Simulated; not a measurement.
## SiO2: what the settings do to the optical spectrum

How far do the settings move the optical read-outs of SiO2?

Method: DFT, PBE, plane-wave PAW, default files, scalar-relativistic, independent-particle optical response without local fields.

### Step 1. The starting structure

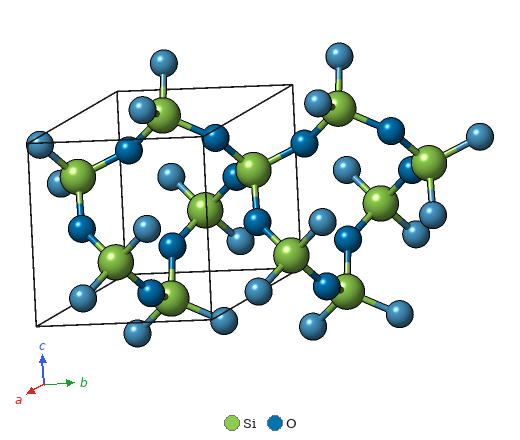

Start, viewed slightly off an axis; silicon green, oxygen blue. 1×2×1 cells are drawn. Some periodic images of atoms are drawn too.

### Step 2. Spectrum

The spectrum is a sum over vertical transitions between filled and empty bands at the fixed density, so many empty bands are needed.

File input.yaml:

```yaml
crystal:
  lattice:
    - [4.91636, 0.0, 0.0]
    - [-2.45818, 4.2576926541, 0.0]
    - [0.0, 0.0, 5.4084]
  atoms:
    - { symbol: Si, position: [0.53027, 0.53027, 0.0] }
    - { symbol: Si, position: [0.0, 0.46973, 0.3333333333] }
    - { symbol: Si, position: [0.46973, 0.0, 0.6666666667] }
    - { symbol: O, position: [0.58646, 0.85404, 0.8810866667] }
    - { symbol: O, position: [0.14596, 0.73242, 0.5477533333] }
    - { symbol: O, position: [0.26758, 0.41354, 0.21442] }
    - { symbol: O, position: [0.85404, 0.58646, 0.1189133333] }
    - { symbol: O, position: [0.73242, 0.14596, 0.4522466667] }
    - { symbol: O, position: [0.41354, 0.26758, 0.78558] }
kpoints:
  mp_grid: { grid: [5, 5, 4] }
scf:
  occupations: { method: fixed }
hamiltonian:
  xc: pbe
  pseudopotentials: { kind: paw }
output:
  optics:
    e_range: [0, 14]
    de: 0.05
    sigma: 0.15
    nscf_kmesh: { grid: [6, 6, 4] }
    bands: { spectra_wanted_up_to: 14 }
```

Command:

```bash
dft run input.yaml --threads 4 --pin off --max-ram 8192MiB --backend cpu --events-out ev --progress --plain --runs-dir out
```

Numbers of over 12 decimals in the logs are rounded to 6 here.

The program printed:

```text
[...]
Crystal: 9 atoms, lattice volume = 113.211 Å³
Basis set: ecut = 420 eV, 2209 PW (Γ)
Bands: 33, of which v1, the nominal top of the filled ones, is band 24 counted from 1 (23 counted from 0)
[...]
Space group: P3221 (ITA 154), of the structure as read, at distance tolerance 4.8e-5 Å
k-points: 17 of 100 (time reversal used)
[...]
preconditioner: auto → Resta (q_TF=auto, 2.365 Å⁻¹)  ε∞=3.0  [insulator: Δε(μ)=5.996 eV  Ē_g=17.033 eV  n_scr=22 (ndim 8)  ℏωp=24.2 eV  f_vac=0.113  ε∞_Penn≈3.0]
[...]
SCF 1 converged in 8 iterations: F = -5322.125737 eV  dr2 = 2.61e-12
[...]
SCF converged after 8 iterations
Free energy (F): -5322.125737 eV
[...]
Fermi energy:    2.522832 eV
[...]
(head of the table of spectra)
# eps_inf(xx yy zz) = 2.562776 2.562776 2.575321
# eps_inf_bands = all
# eps_inf_summed_bands(xx yy zz) = 2.442685 2.442685 2.456288
# eps_inf_completed(xx yy zz) = 2.562776 2.562776 2.575321
# k_sum = mesh_cells
# eps2_relative_error = 0.0007
# eps_inf_relative_error = 0.0052
# f_sum_n_eff(xx yy zz) = 25.296755 25.296755 25.344953 of n_electrons = 48.000000
# f_sum_n_eff_momentum_only(xx yy zz) = 27.543246 27.543246 27.611937
# n_bands = 57
# n_bands_set_by = photon_energy
# valid_up_to_ev = 22.315984
# evaluated_top_ev = 45.200000
# all_electron_strengths = true
# band_completion = completed
# lanczos_steps = 7
# wanted_up_to_ev = 14.000000
# change_inside_cells = 0.0003 (estimated)
```

The job ended after 26 s (4 threads of Intel Xeon Platinum 8488C (Sapphire Rapids), shared host; peak memory 1 GiB; 1.7 min of CPU time).

Read-outs, printed or worked out from the files:

```
electronic dielectric constant ε∞, mean over x, y and z (by symmetry where fewer were run) : 2.567
absorption onset, first axis (α over 10⁴ cm⁻¹, or the direct gap if that lies higher)      : 7.324 eV
main peak of Im epsilon, first axis                                                        : 10.31 eV
least direct gap on the mesh                                                               : 6.304 eV
bands summed                                                                               : 57
spectra valid up to                                                                        : 22.32 eV
program's estimate of the k-sum error in Im epsilon                                        : 0.07 %
electrons in the f-sum                                                                     : 25.30
```

The Im ε has structure finer than the step of the table below, so its rows give means over 1 eV, whole bins alone (the curve runs from 0 to 14 eV). Peaks (eV: height): E ∥ x or y 10.3: 3.79, 12.3: 2.74; E ∥ z 9.9: 3.57, 10.9: 2.88, 11.8: 3.08, 12.9: 2.73.

Table of Im ε by photon energy; means over each step:

| photon energy (eV) | E ∥ x or y | E ∥ z |
| --- | --- | --- |
| 5 | 0 | 0 |
| 6 | 4.3e-4 | 5.9e-5 |
| 7 | 0.0304 | 0.0241 |
| 8 | 0.575 | 0.604 |
| 9 | 1.47 | 1.85 |
| 10 | 3.22 | 3.11 |
| 11 | 2.91 | 2.50 |
| 12 | 2.51 | 2.55 |
| 13 | 2.32 | 2.38 |

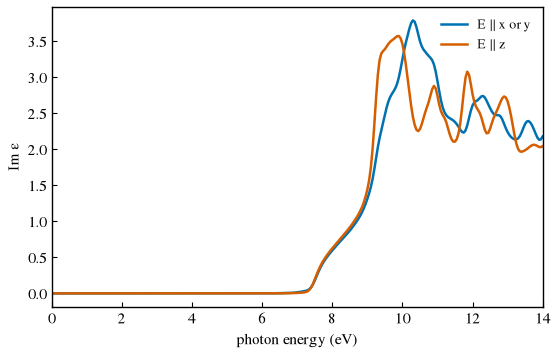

Im ε, plotted against photon energy.

### Step 3. Functional LDA

Another local or semilocal functional on the same cell shows how much of the result is the choice of functional.

This step: DFT, LDA, plane-wave PAW, default files, scalar-relativistic, independent-particle optical response without local fields.

Edit input.yaml of step 2 so:

```diff
@@ -20,3 +20,3 @@
 hamiltonian:
-  xc: pbe
+  xc: lda
   pseudopotentials: { kind: paw }
```

The program printed:

```text
[...]
Crystal: 9 atoms, lattice volume = 113.211 Å³
Basis set: ecut = 420 eV, 2209 PW (Γ)
Bands: 33, of which v1, the nominal top of the filled ones, is band 24 counted from 1 (23 counted from 0)
[...]
k-points: 17 of 100 (time reversal used)
[...]
SCF 1 converged in 9 iterations: F = -5168.151271 eV  dr2 = 6.20e-13
[...]
SCF converged after 9 iterations
Free energy (F): -5168.151271 eV
[...]
Fermi energy:    2.181976 eV
[...]
(head of the table of spectra)
# eps_inf(xx yy zz) = 2.626369 2.626369 2.639698
# eps_inf_bands = all
# eps_inf_summed_bands(xx yy zz) = 2.509517 2.509517 2.523939
# eps_inf_completed(xx yy zz) = 2.626369 2.626369 2.639698
# k_sum = mesh_cells
# eps2_relative_error = 0.0007
# eps_inf_relative_error = 0.0051
# f_sum_n_eff(xx yy zz) = 25.497388 25.497388 25.556449 of n_electrons = 48.000000
# f_sum_n_eff_momentum_only(xx yy zz) = 27.898241 27.898241 27.968013
# n_bands = 58
# n_bands_set_by = photon_energy
# valid_up_to_ev = 23.229900
# evaluated_top_ev = 44.900000
# all_electron_strengths = true
# band_completion = completed
# lanczos_steps = 7
# wanted_up_to_ev = 14.000000
# change_inside_cells = 0.0003 (estimated)
```

The job ended after 34 s (4 threads; peak memory 0.99 GiB).

Read-outs, printed or worked out from the files:

| Property | Result |
| --- | --- |
| electronic dielectric constant ε∞, mean over x, y and z (by symmetry where fewer were run) | 2.631 |
| absorption onset, first axis (α over 10⁴ cm⁻¹, or the direct gap if that lies higher) | 7.099 eV |
| main peak of Im epsilon, first axis | 10.03 eV |
| least direct gap on the mesh | 6.069 eV |
| bands summed | 58 |
| spectra valid up to | 23.23 eV |
| electrons in the f-sum | 25.50 |

The Im ε, E ∥ x or y has structure finer than the step of the table below, so its rows give means over 1 eV, whole bins alone (the curve runs from 0 to 14 eV). Peaks (eV: height): base run 10.3: 3.79, 12.3: 2.74; functional LDA 10.1: 4.04.

The runs together, line E ∥ x or y. Im ε, E ∥ x or y against photon energy; means over each step:

| photon energy (eV) | base run | functional LDA |
| --- | --- | --- |
| 5 | 0 | 0 |
| 6 | 4.3e-4 | 0.00143 |
| 7 | 0.0304 | 0.102 |
| 8 | 0.575 | 0.741 |
| 9 | 1.47 | 1.93 |
| 10 | 3.22 | 3.62 |
| 11 | 2.91 | 2.71 |
| 12 | 2.51 | 2.65 |
| 13 | 2.32 | 2.35 |

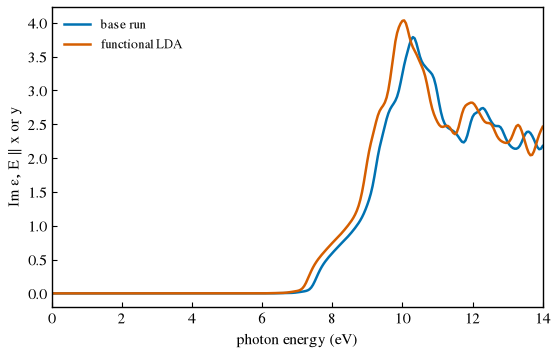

Im ε, E ∥ x or y, plotted against photon energy.

ε∞ goes from 2.57 to 2.63, the least direct gap goes from 6.30 to 6.07 eV, the onset goes from 7.32 to 7.10 eV and the main peak goes from 10.3 to 10.0 eV, at 1.3 times the base run's time.

### Step 4. Functional r2SCAN

r2SCAN is a meta-GGA; through the kinetic-energy density it tends to open gaps somewhat over a GGA.

This step: DFT, r2SCAN, plane-wave PAW, default files, scalar-relativistic, independent-particle optical response without local fields.

Edit input.yaml of step 3 so:

```diff
@@ -20,3 +20,3 @@
 hamiltonian:
-  xc: lda
+  xc: r2scan
   pseudopotentials: { kind: paw }
```

The program printed:

```text
[...]
Crystal: 9 atoms, lattice volume = 113.211 Å³
Basis set: ecut = 500 eV, 2869 PW (Γ), exchange–correlation on 144×144×160 points (64 copies of the dense FFT grid, shifted against one another)
Bands: 33, of which v1, the nominal top of the filled ones, is band 24 counted from 1 (23 counted from 0)
[...]
k-points: 17 of 100 (time reversal used)
[...]
SCF 1 converged in 9 iterations: F = -5340.286340 eV  dr2 = 6.92e-12
[...]
SCF converged after 9 iterations
Free energy (F): -5340.286340 eV
[...]
Fermi energy:    2.057514 eV
[...]
(head of the table of spectra)
# eps_inf(xx yy zz) = 2.413563 2.413563 2.424166
# eps_inf_bands = all
# eps_inf_summed_bands(xx yy zz) = 2.294291 2.294291 2.305970
# eps_inf_completed(xx yy zz) = 2.413563 2.413563 2.424166
# k_sum = mesh_cells
# eps2_relative_error = 0.0007
# eps_inf_relative_error = 0.0048
# f_sum_n_eff(xx yy zz) = 26.237161 26.237161 26.291879 of n_electrons = 48.000000
# f_sum_n_eff_momentum_only(xx yy zz) = 26.044015 26.044015 26.120098
# n_bands = 57
# n_bands_set_by = photon_energy
# valid_up_to_ev = 23.574842
# evaluated_top_ev = 47.450000
# all_electron_strengths = true
# band_completion = completed
# lanczos_steps = 8
# wanted_up_to_ev = 14.000000
# change_inside_cells = 0.0003 (estimated)
```

Wall time 46 s (4 threads); peak memory 1.3 GiB.

Read-outs, printed or worked out from the files:

```
electronic dielectric constant ε∞, mean over x, y and z (by symmetry where fewer were run) : 2.417
absorption onset, first axis (α over 10⁴ cm⁻¹, or the direct gap if that lies higher)      : 8.007 eV
main peak of Im epsilon, first axis                                                        : 11.11 eV
least direct gap on the mesh                                                               : 6.952 eV
bands summed                                                                               : 57
spectra valid up to                                                                        : 23.57 eV
electrons in the f-sum                                                                     : 26.24
```

The Im ε, E ∥ x or y has structure finer than the step of the table below, so its rows give means over 1 eV, whole bins alone (the curve runs from 0 to 14 eV). Peaks (eV: height): base run 10.3: 3.79, 12.3: 2.74; functional r2SCAN 11.1: 3.55.

The runs together, line E ∥ x or y. Im ε, E ∥ x or y against photon energy; means over each step:

| photon energy (eV) | base run | functional r2SCAN |
| --- | --- | --- |
| 5 | 0 | 0 |
| 6 | 4.3e-4 | 0 |
| 7 | 0.0304 | 0.00157 |
| 8 | 0.575 | 0.125 |
| 9 | 1.47 | 0.671 |
| 10 | 3.22 | 1.49 |
| 11 | 2.91 | 3.06 |
| 12 | 2.51 | 2.64 |
| 13 | 2.32 | 2.34 |

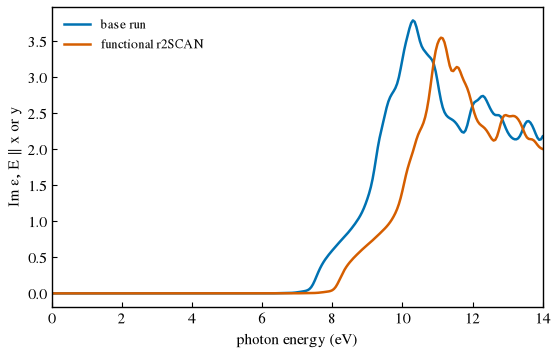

Im ε, E ∥ x or y against photon energy.

ε∞ goes from 2.57 to 2.42, the least direct gap goes from 6.30 to 6.95 eV, the onset goes from 7.32 to 8.01 eV and the main peak goes from 10.3 to 11.1 eV, at 1.8 times the base run's time.

### Step 5. Static response with local fields, r2SCAN

A static field by perturbation theory: the induced potential is included, and the Born charges come with it.

This step: DFT, r2SCAN, plane-wave PAW, default files, scalar-relativistic, static field response by perturbation theory with local fields.

Edit input.yaml of step 4 so:

```diff
@@ -22,8 +22,2 @@
   pseudopotentials: { kind: paw }
-output:
-  optics:
-    e_range: [0, 14]
-    de: 0.05
-    sigma: 0.15
-    nscf_kmesh: { grid: [6, 6, 4] }
-    bands: { spectra_wanted_up_to: 14 }
+dielectric: {}
```

The program printed:

```text
[...]
Crystal: 9 atoms, lattice volume = 113.211 Å³
Basis set: ecut = 500 eV, 2869 PW (Γ), exchange–correlation on 144×144×192 points (64 copies of the dense FFT grid, shifted against one another)
Bands: 33, of which v1, the nominal top of the filled ones, is band 24 counted from 1 (23 counted from 0)
[...]
k-points: 51 of 100 (irreducible under 1 space group operation, time reversal used)
[...]
SCF 1 converged in 9 iterations: F = -5340.286340 eV  dr2 = 7.37e-12
[...]
DFPT response loops at Γ: preconditioner auto → none (the input reference at scf.mixing.eps_inf says where Resta's filter doesn't serve); β = 0.50; Broyden in place of MSR1
SCF converged after 9 iterations
Free energy (F): -5340.286340 eV
[...]
Fermi energy:    2.057514 eV
[...]
ε∞ (high-frequency dielectric tensor):
[...]
```

The job ended after 46 s (4 threads; peak memory 1.8 GiB).

This step gave:

| Item | Value |
| --- | --- |
| electronic dielectric constant ε∞, mean over x, y and z (by symmetry where fewer were run) | 2.376 |

ε∞ with local fields:

```
2.37 0.00 0.00
0.00 2.37 0.00
0.00 0.00 2.39
```

Diagonal elements. Born, by row:

| atom | Z*xx (e) | Z*yy (e) | Z*zz (e) |
| --- | --- | --- | --- |
| Si1 | 3.497 | 3.181 | 3.451 |
| Si2 | 3.497 | 3.181 | 3.451 |
| Si3 | 3.023 | 3.655 | 3.451 |
| O4 | -1.423 | -1.916 | -1.725 |
| O5 | -1.331 | -2.008 | -1.725 |
| O6 | -2.255 | -1.084 | -1.725 |
| O7 | -2.255 | -1.084 | -1.725 |
| O8 | -1.423 | -1.916 | -1.725 |
| O9 | -1.331 | -2.008 | -1.725 |

The principal values of the ε∞ with local fields are 2.37, 2.37 and 2.39.

### Step 6. The ladder

Missteps, static runs and runs along another axis are left out of this table.

Times are for 4 threads of Intel Xeon Platinum 8488C (Sapphire Rapids), shared host. The series side by side:

| no. | run | electronic dielectric constant ε∞, mean over x, y and z (by symmetry where fewer were run) | least direct gap on the mesh (eV) | absorption onset, first axis (α over 10⁴ cm⁻¹, or the direct gap if that lies higher) (eV) | main peak of Im epsilon, first axis (eV) | time | memory (GiB) |
| --- | --- | --- | --- | --- | --- | --- | --- |
| 1 | spectrum | 2.567 | 6.304 | 7.324 | 10.31 | 26 s | 1.0 |
| 2 | functional LDA | 2.631 | 6.069 | 7.099 | 10.03 | 34 s | 0.99 |
| 3 | functional r2SCAN | 2.417 | 6.952 | 8.007 | 11.11 | 46 s | 1.3 |

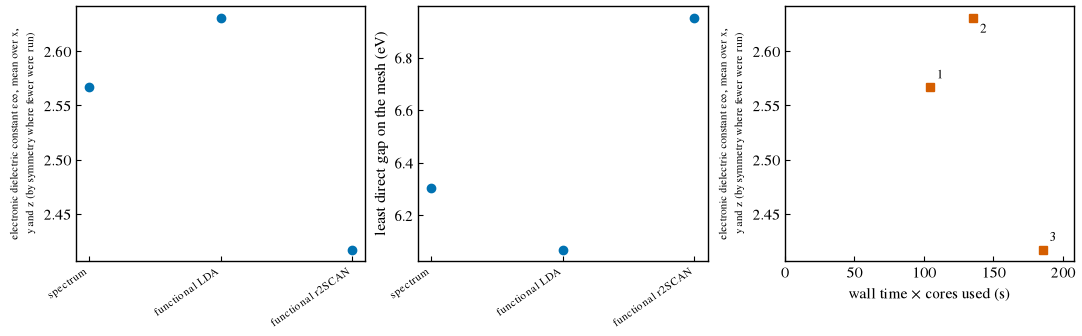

The series as plots; the last panel sets the first result against cost, with the runs numbered as in the table.

### Step 7. Outcome

```
electronic dielectric constant ε∞, mean over x, y and z (by symmetry where fewer were run) (independent particles)                     : 2.57
absorption onset, first axis (α over 10⁴ cm⁻¹, or the direct gap if that lies higher)                                                  : 7.32 eV
main peak of Im epsilon, first axis                                                                                                    : 10.3 eV
electronic dielectric constant ε∞, mean over x, y and z (by symmetry where fewer were run) (static response with local fields, r2SCAN) : 2.38
```

What this shows: ε∞ moves most in “functional r2SCAN” (-6 %) and “functional LDA” (+2 %). The absorption coefficient passes 10⁴ cm⁻¹ only at 7.32 eV, 1.02 eV above the least direct gap: the lowest transitions are weak or forbidden for this polarisation, or few states take part. Across the runs of step 6 the electronic dielectric constant ε∞, mean over x, y and z (by symmetry where fewer were run) runs from 2.42 (functional r2SCAN) to 2.63 (functional LDA), while the wall time spans a factor of 1.8. In the base spectrum excitons and phonon-assisted transitions are missing, and so are local fields; PBE gaps are as a rule too small, which pulls the onset down and ε∞ up. In the base run ε includes the program's bounded estimate of what the bands above those summed add.

[Logs are printed without paths, hosts, clocks, repeated set-up lines and the standing remarks that a program may print on its own settings, such as how far it seeks lower states.]

[Hosts, paths, dates, database ids (printed as entryN), source tags and the programs' standing remarks are cut or masked in the printed files.]
